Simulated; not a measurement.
# Geometry relaxation of C$_{2}$H$_{9}$AlS (part 1 of 3)

C$_{2}$H$_{9}$AlS, computed with RKS BLYP-D4/def2-SVP.

Figures and captions count atoms from 1; the log counts them from 0 in places.

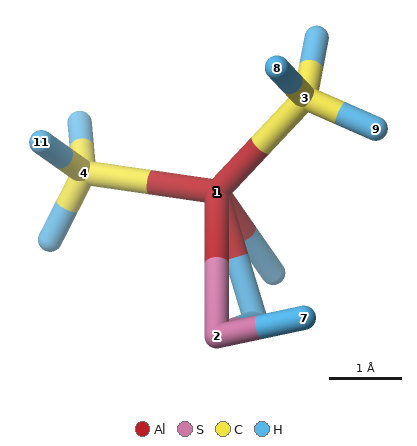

The structure as given in the input (stick view, seen at a tilt; atoms are numbered from 1 in the order of the input). Sticks mark near contacts.

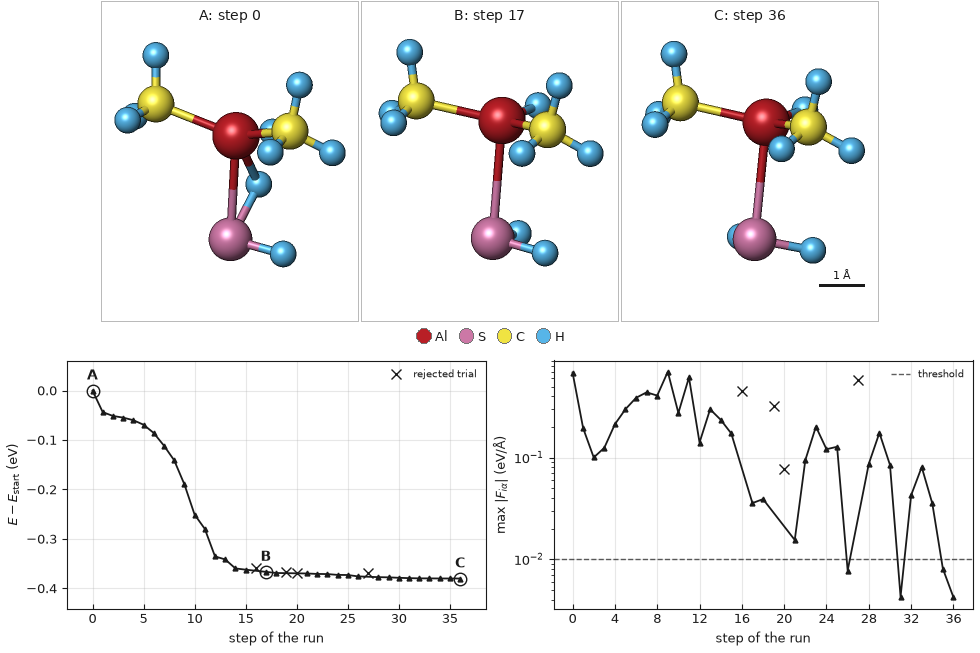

Frames of the relaxation (ball-and-stick view, seen at a tilt) above the curves, on which the letters mark them (the first geometry is step 0 here and step 1 in the log).

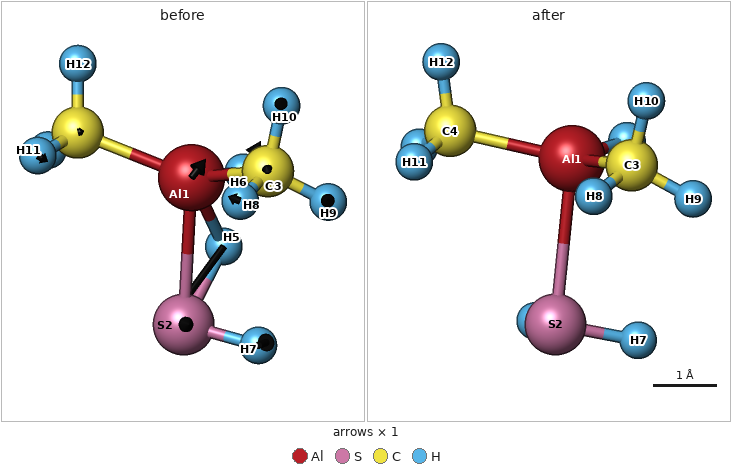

Before (left) and after (right) the relaxation, at one scale (ball-and-stick view, seen at a tilt). The black arrows give the displacements, at true length. The atom that moves furthest after the best rigid fit is H5 (1.51 Å). By element the largest moves are H 1.51 Å, Al 0.40 Å, S 0.31 Å, C 0.14 Å. Among the contacts that change: Al1–H5 1.896 → 3.144 Å, Al1–S2 2.463 → 2.674 Å, S2–H5 1.552 → 1.365 Å, Al1–H6 1.701 → 1.610 Å. Among the angles that change: Al1–S2–H5 50.3° → 96.8°, S2–Al1–H6 78.2° → 96.4°, S2–Al1–C3 109.2° → 96.7°. Over 36 geometry steps the energy falls by 0.380 eV. Largest force component: 0.69 eV/Å at the start, 0.0042 eV/Å at the end. The line search rejected the trial steps at points 16, 19, 20, 27 (counted from 0) and went back. (Atoms are counted from 1 in the order of the input.)

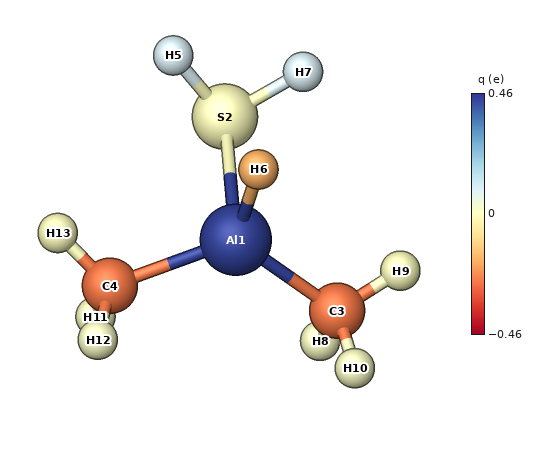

Mulliken charges, as the colour of each atom (ball-and-stick view, seen at a tilt; atoms are numbered from 1 in the order of the input). By element: Al +0.44, S 0.00, C −0.26 and H −0.17 to +0.10 e.

These pictures come from the run below.

### The input
```yaml
crystal:
  periodic: [false, false, false]
  atoms:
    - {symbol: Al, position_ang: [-0.106128, -0.150563, -0.172916]}
    - {symbol: S, position_ang: [1.771852, 1.196107, -1.024204]}
    - {symbol: C, position_ang: [-1.319357, 1.001851, 0.832666]}
    - {symbol: C, position_ang: [0.657878, -1.861063, 0.371653]}
    - {symbol: H, position_ang: [0.605922, 0.522584, -1.795674]}
    - {symbol: H, position_ang: [-0.424878, -0.124378, -1.843368]}
    - {symbol: H, position_ang: [1.083440, 2.348261, -0.964387]}
    - {symbol: H, position_ang: [-0.864631, 1.317579, 1.777071]}
    - {symbol: H, position_ang: [-1.591101, 1.903197, 0.276604]}
    - {symbol: H, position_ang: [-2.249028, 0.479699, 1.079433]}
    - {symbol: H, position_ang: [1.184789, -1.767664, 1.326566]}
    - {symbol: H, position_ang: [-0.119480, -2.620852, 0.500350]}
    - {symbol: H, position_ang: [1.370622, -2.244657, -0.363795]}
basis:
  gaussian: {orbitals: def2-SVP}
hamiltonian: {xc: {name: BLYP}, dispersion: d4}
relax: {f_tol: 0.01, max_steps: 60, escape_saddle: false}
```

Launch command:
```bash
dft run in.yaml --threads 4 --pin off --events-out ev --progress --plain --max-ram 9574MiB
```

### Output
```
Functional definition: BLYP
  name "BLYP"
  cite "Becke, Phys. Rev. A 38, 3098 (1988) doi:10.1103/PhysRevA.38.3098"
  cite "Lee, Yang & Parr, Phys. Rev. B 37, 785 (1988) doi:10.1103/PhysRevB.37.785"
  parameter beta = 0.0042
  parameter a = 0.04918
  parameter b = 0.132
  parameter c = 0.2533
  parameter d = 0.349
  exchange = b88_x(beta = beta)
  correlation = lyp_c(a = a, b = b, c = c, d = d)
1236 factors; their error is unknown
mean field evaluation 1: about -19627.1986 eV, gradient 8.1e1 eV
mean field evaluation 2: about -19593.0899 eV, gradient 1.2e2 eV
mean field evaluation 4: about -19643.6139 eV, gradient 1.2e1 eV
mean field evaluation 8: about -19644.0710 eV, gradient 1.5e-1 eV
mean field evaluation 16: about -19644.0145 eV, gradient 2.9e-4 eV
mean field -19644.01451702 eV, -721.9042183092 hartree, gradient 1.2e-5 eV, S^2 0.000000; 0 other end points of the search recorded, 0 dependent functions left out
the calculation of the forces begins
reference -19644.01486207 eV, -721.9042309897 hartree; 25, 25 occupied and 84, 84 virtual orbitals, 1236 factors
relax step   1: F+E_penalty+E_count = -19644.55513966 eV  Δ(F+E_penalty+E_count) = +0.000e0 eV  max|allowed force component| = 6.857e-1 eV/Å  Δτ_max = 0.0000 Å  (28 SCF iters, accepted)
these checks for a lower state are left out or cut short: starts, cluster_reference, orbital_swaps, neighbouring_geometries, increment
1236 factors; their error is unknown
mean field -19644.06589152 eV, -721.9061062871 hartree, gradient 9.5e-6 eV, S^2 0.000000; 0 other end points of the search recorded, 0 dependent functions left out
[... from here on the field's lines of each further geometry are left out, up to the last ...]
relax step   2: F+E_penalty+E_count = -19644.59870193 eV  Δ(F+E_penalty+E_count) = -4.356e-2 eV  max|allowed force component| = 1.942e-1 eV/Å  Δτ_max = 0.1134 Å  (28 SCF iters, accepted)
relax step   3: F+E_penalty+E_count = -19644.60645418 eV  Δ(F+E_penalty+E_count) = -7.752e-3 eV  max|allowed force component| = 1.002e-1 eV/Å  Δτ_max = 0.0531 Å  (29 SCF iters, accepted)
relax step   4: F+E_penalty+E_count = -19644.60984761 eV  Δ(F+E_penalty+E_count) = -3.393e-3 eV  max|allowed force component| = 1.247e-1 eV/Å  Δτ_max = 0.0220 Å  (30 SCF iters, accepted)
relax step   5: F+E_penalty+E_count = -19644.61504824 eV  Δ(F+E_penalty+E_count) = -5.201e-3 eV  max|allowed force component| = 2.126e-1 eV/Å  Δτ_max = 0.0247 Å  (29 SCF iters, accepted)
relax step   6: F+E_penalty+E_count = -19644.62422041 eV  Δ(F+E_penalty+E_count) = -9.172e-3 eV  max|allowed force component| = 2.993e-1 eV/Å  Δτ_max = 0.0264 Å  (29 SCF iters, accepted)
relax step   7: F+E_penalty+E_count = -19644.64092640 eV  Δ(F+E_penalty+E_count) = -1.671e-2 eV  max|allowed force component| = 3.870e-1 eV/Å  Δτ_max = 0.0383 Å  (29 SCF iters, accepted)
relax step   8: F+E_penalty+E_count = -19644.66656867 eV  Δ(F+E_penalty+E_count) = -2.564e-2 eV  max|allowed force component| = 4.386e-1 eV/Å  Δτ_max = 0.0525 Å  (27 SCF iters, accepted)
relax step   9: F+E_penalty+E_count = -19644.69611266 eV  Δ(F+E_penalty+E_count) = -2.954e-2 eV  max|allowed force component| = 4.070e-1 eV/Å  Δτ_max = 0.0628 Å  (30 SCF iters, accepted)
relax step  10: F+E_penalty+E_count = -19644.74473526 eV  Δ(F+E_penalty+E_count) = -4.862e-2 eV  max|allowed force component| = 6.982e-1 eV/Å  Δτ_max = 0.1948 Å  (28 SCF iters, accepted)
relax step  11: F+E_penalty+E_count = -19644.80591883 eV  Δ(F+E_penalty+E_count) = -6.118e-2 eV  max|allowed force component| = 2.748e-1 eV/Å  Δτ_max = 0.2000 Å  (27 SCF iters, accepted)
relax step  12: F+E_penalty+E_count = -19644.83479256 eV  Δ(F+E_penalty+E_count) = -2.887e-2 eV  max|allowed force component| = 6.137e-1 eV/Å  Δτ_max = 0.1952 Å  (27 SCF iters, accepted)
relax step  13: F+E_penalty+E_count = -19644.89047214 eV  Δ(F+E_penalty+E_count) = -5.568e-2 eV  max|allowed force component| = 1.405e-1 eV/Å  Δτ_max = 0.2000 Å  (28 SCF iters, accepted)
relax step  14: F+E_penalty+E_count = -19644.89665687 eV  Δ(F+E_penalty+E_count) = -6.185e-3 eV  max|allowed force component| = 2.983e-1 eV/Å  Δτ_max = 0.1965 Å  (28 SCF iters, accepted)
relax step  15: F+E_penalty+E_count = -19644.91480967 eV  Δ(F+E_penalty+E_count) = -1.815e-2 eV  max|allowed force component| = 2.354e-1 eV/Å  Δτ_max = 0.1033 Å  (27 SCF iters, accepted)
relax step  16: F+E_penalty+E_count = -19644.91728781 eV  Δ(F+E_penalty+E_count) = -2.478e-3 eV  max|allowed force component| = 1.725e-1 eV/Å  Δτ_max = 0.0330 Å  (28 SCF iters, accepted)
relax step  17: F+E_penalty+E_count = -19644.91365933 eV  Δ(F+E_penalty+E_count) = +3.628e-3 eV  max|allowed force component| = 4.537e-1 eV/Å  Δτ_max = 0.1772 Å  (27 SCF iters, rejected (line search))
relax step  18: F+E_penalty+E_count = -19644.92174987 eV  Δ(F+E_penalty+E_count) = -4.462e-3 eV  max|allowed force component| = 3.563e-2 eV/Å  Δτ_max = 0.0886 Å  (28 SCF iters, accepted)
relax step  19: F+E_penalty+E_count = -19644.92401590 eV  Δ(F+E_penalty+E_count) = -2.266e-3 eV  max|allowed force component| = 3.900e-2 eV/Å  Δτ_max = 0.0999 Å  (28 SCF iters, accepted)
relax step  20: F+E_penalty+E_count = -19644.92265132 eV  Δ(F+E_penalty+E_count) = +1.365e-3 eV  max|allowed force component| = 3.215e-1 eV/Å  Δτ_max = 0.1443 Å  (26 SCF iters, rejected (line search))
relax step  21: F+E_penalty+E_count = -19644.92389970 eV  Δ(F+E_penalty+E_count) = +1.162e-4 eV  max|allowed force component| = 7.672e-2 eV/Å  Δτ_max = 0.0721 Å  (28 SCF iters, rejected (line search))
relax step  22: F+E_penalty+E_count = -19644.92501771 eV  Δ(F+E_penalty+E_count) = -1.002e-3 eV  max|allowed force component| = 1.545e-2 eV/Å  Δτ_max = 0.0348 Å  (27 SCF iters, accepted)
relax step  23: F+E_penalty+E_count = -19644.92590269 eV  Δ(F+E_penalty+E_count) = -8.850e-4 eV  max|allowed force component| = 9.444e-2 eV/Å  Δτ_max = 0.0732 Å  (28 SCF iters, accepted)
relax step  24: F+E_penalty+E_count = -19644.92617985 eV  Δ(F+E_penalty+E_count) = -2.772e-4 eV  max|allowed force component| = 2.012e-1 eV/Å  Δτ_max = 0.0729 Å  (29 SCF iters, accepted)
relax step  25: F+E_penalty+E_count = -19644.92785325 eV  Δ(F+E_penalty+E_count) = -1.673e-3 eV  max|allowed force component| = 1.207e-1 eV/Å  Δτ_max = 0.0394 Å  (27 SCF iters, accepted)
relax step  26: F+E_penalty+E_count = -19644.92808512 eV  Δ(F+E_penalty+E_count) = -2.319e-4 eV  max|allowed force component| = 1.277e-1 eV/Å  Δτ_max = 0.0939 Å  (28 SCF iters, accepted)
relax step  27: F+E_penalty+E_count = -19644.93084351 eV  Δ(F+E_penalty+E_count) = -2.758e-3 eV  max|allowed force component| = 7.730e-3 eV/Å  Δτ_max = 0.0743 Å  (27 SCF iters, accepted)
relax step  28: F+E_penalty+E_count = -19644.92362161 eV  Δ(F+E_penalty+E_count) = +7.222e-3 eV  max|allowed force component| = 5.855e-1 eV/Å  Δτ_max = 0.1968 Å  (27 SCF iters, rejected (line search))
relax step  29: F+E_penalty+E_count = -19644.93240379 eV  Δ(F+E_penalty+E_count) = -1.560e-3 eV  max|allowed force component| = 8.688e-2 eV/Å  Δτ_max = 0.0960 Å  (27 SCF iters, accepted)
relax step  30: F+E_penalty+E_count = -19644.93283887 eV  Δ(F+E_penalty+E_count) = -4.351e-4 eV  max|allowed force component| = 1.747e-1 eV/Å  Δτ_max = 0.0760 Å  (27 SCF iters, accepted)
relax step  31: F+E_penalty+E_count = -19644.93373714 eV  Δ(F+E_penalty+E_count) = -8.983e-4 eV  max|allowed force component| = 8.465e-2 eV/Å  Δτ_max = 0.0313 Å  (28 SCF iters, accepted)
relax step  32: F+E_penalty+E_count = -19644.93442348 eV  Δ(F+E_penalty+E_count) = -6.863e-4 eV  max|allowed force component| = 4.275e-3 eV/Å  Δτ_max = 0.0379 Å  (27 SCF iters, accepted)
relax step  33: F+E_penalty+E_count = -19644.93487595 eV  Δ(F+E_penalty+E_count) = -4.525e-4 eV  max|allowed force component| = 4.262e-2 eV/Å  Δτ_max = 0.0690 Å  (27 SCF iters, accepted)
relax step  34: F+E_penalty+E_count = -19644.93495123 eV  Δ(F+E_penalty+E_count) = -7.529e-5 eV  max|allowed force component| = 8.059e-2 eV/Å  Δτ_max = 0.0579 Å  (27 SCF iters, accepted)
relax step  35: F+E_penalty+E_count = -19644.93510243 eV  Δ(F+E_penalty+E_count) = -1.512e-4 eV  max|allowed force component| = 3.537e-2 eV/Å  Δτ_max = 0.0080 Å  (22 SCF iters, accepted)
relax step  36: F+E_penalty+E_count = -19644.93514955 eV  Δ(F+E_penalty+E_count) = -4.711e-5 eV  max|allowed force component| = 8.047e-3 eV/Å  Δτ_max = 0.0086 Å  (22 SCF iters, accepted)
the calculation of the forces begins
reference -19644.41545948 eV, -721.9189526730 hartree; 25, 25 occupied and 84, 84 virtual orbitals, 1236 factors
relax step  37: F+E_penalty+E_count = -19644.93517559 eV  Δ(F+E_penalty+E_count) = -2.604e-5 eV  max|allowed force component| = 4.214e-3 eV/Å  Δτ_max = 0.0136 Å  (28 SCF iters, accepted)
1236 factors; their error is unknown
mean field evaluation 288: about -19644.4151 eV, gradient 4.6e-5 eV
mean field -19644.41509583 eV, -721.9189393091 hartree, gradient 2.5e-5 eV, S^2 0.000000; 1 other end points of the search recorded, 0 dependent functions left out
the calculation of the forces begins
reference -19644.41545948 eV, -721.9189526730 hartree; 25, 25 occupied and 84, 84 virtual orbitals, 1236 factors
Total energy: -19644.93553924 eV, -721.9380652515 hartree
Atom 0 at    -0.457065    -0.262396    -0.322953 Å, force     0.002577    -0.000912    -0.002166 eV/Å
Atom 1 at     1.599322     1.368760    -0.834832 Å, force    -0.004214     0.000274    -0.004175 eV/Å
Atom 2 at    -1.376550     0.922873     0.978423 Å, force    -0.000954     0.001216     0.000159 eV/Å
Atom 3 at     0.615643    -1.799296     0.333450 Å, force    -0.001261    -0.001103    -0.000456 eV/Å
Atom 4 at     2.033959     0.733300    -1.961688 Å, force    -0.001077     0.001256     0.003099 eV/Å
Atom 5 at    -1.021459    -0.318171    -1.829391 Å, force     0.000691     0.000285     0.002212 eV/Å
Atom 6 at     0.894810     2.286915    -1.558134 Å, force     0.003352    -0.001528     0.001155 eV/Å
Atom 7 at    -0.759846     1.137457     1.877949 Å, force     0.000180    -0.000525    -0.000587 eV/Å
Atom 8 at    -1.689200     1.896889     0.543350 Å, force    -0.000115     0.000156     0.000741 eV/Å
Atom 9 at    -2.308085     0.436357     1.346033 Å, force     0.000441    -0.000121    -0.000091 eV/Å
Atom 10 at     1.204361    -1.556872     1.244531 Å, force    -0.000053     0.000665    -0.000289 eV/Å
Atom 11 at    -0.056017    -2.643286     0.609438 Å, force     0.000489     0.000269     0.000282 eV/Å
Atom 12 at     1.320027    -2.202430    -0.426176 Å, force    -0.000056     0.000069     0.000115 eV/Å
Dipole moment:     0.455728     0.402809    -0.266170 e Å
```

### Trajectory as extended XYZ (Å, eV, eV/Å), 37 frames, from step=1 to step=37
```
13
Properties=species:S:1:pos:R:3:forces:R:3 step=1 energy=-19644.55514
Al   -0.1061   -0.1506   -0.1729   -0.1363  -0.1252   0.0301
S     1.7719    1.1961   -1.0242    0.6857  -0.1820   0.0574
C    -1.3194    1.0019    0.8327    0.2202  -0.2017  -0.1886
C     0.6579   -1.8611    0.3717   -0.1338   0.2951  -0.1028
H     0.6059    0.5226   -1.7957   -0.1204  -0.0317  -0.2422
H    -0.4249   -0.1244   -1.8434   -0.0919  -0.0490  -0.0670
H     1.0834    2.3483   -0.9644   -0.2600   0.4696   0.0020
H    -0.8646    1.3176    1.7771    0.2184   0.1586   0.4710
H    -1.5911    1.9032    0.2766   -0.1435   0.4598  -0.2705
H    -2.2490    0.4797    1.0794   -0.4703  -0.2525   0.1292
H     1.1848   -1.7677    1.3266    0.2577   0.0390   0.4704
H    -0.1195   -2.6209    0.5003   -0.3757  -0.3817   0.0662
H     1.3706   -2.2447   -0.3638    0.3499  -0.1982  -0.3553
13
Properties=species:S:1:pos:R:3:forces:R:3 step=2 energy=-19644.59870
Al   -0.1091   -0.1581   -0.1682   -0.1942  -0.0251  -0.0548
S     1.7933    1.2243   -1.0203    0.1148  -0.1151  -0.1195
C    -1.3316    0.9982    0.8430    0.0746  -0.0528  -0.0255
C     0.6572   -1.8794    0.3775    0.0336   0.1093  -0.0139
H     0.6174    0.5485   -1.8069    0.0669  -0.0060  -0.0275
H    -0.4484   -0.1411   -1.8427    0.0713   0.0491   0.0315
H     1.1352    2.4132   -1.0415   -0.0991   0.1011   0.0465
H    -0.8770    1.3097    1.8024    0.0463   0.0536   0.1408
H    -1.6016    1.9147    0.2870   -0.0364   0.1287  -0.0726
H    -2.2747    0.4726    1.0847   -0.1380  -0.0695   0.0395
H     1.1846   -1.7880    1.3457    0.0756  -0.0101   0.1365
H    -0.1274   -2.6493    0.5016   -0.1157  -0.0961   0.0121
H     1.3819   -2.2653   -0.3624    0.1003  -0.0672  -0.0930
13
Properties=species:S:1:pos:R:3:forces:R:3 step=3 energy=-19644.60645
Al   -0.1242   -0.1551   -0.1745   -0.0093  -0.0597  -0.0434
S     1.8115    1.2052   -1.0537   -0.0966   0.0810  -0.0400
C    -1.3422    1.0050    0.8521    0.0044   0.0430   0.0215
C     0.6644   -1.8729    0.3773   -0.0015  -0.0297   0.0193
H     0.6416    0.5248   -1.8419    0.0686   0.0996   0.1002
H    -0.4368   -0.1182   -1.8510   -0.0265  -0.0446   0.0076
H     1.1101    2.3806   -1.0079    0.0657  -0.0845  -0.0302
H    -0.8861    1.3104    1.8202   -0.0240  -0.0140  -0.0420
H    -1.6083    1.9325    0.2999    0.0027  -0.0357   0.0289
H    -2.2947    0.4815    1.0916    0.0400   0.0214  -0.0141
H     1.1910   -1.7832    1.3533   -0.0264  -0.0050  -0.0431
H    -0.1229   -2.6496    0.4984    0.0369   0.0091   0.0044
H     1.3965   -2.2607   -0.3638   -0.0339   0.0191   0.0310
```

Timing: a run of the BLYP-D4/def2-SVP relaxation behind this (13 atoms in its input) took 40 s on 4 threads of Arm Neoverse V2. The host was shared, and the program was a development build.
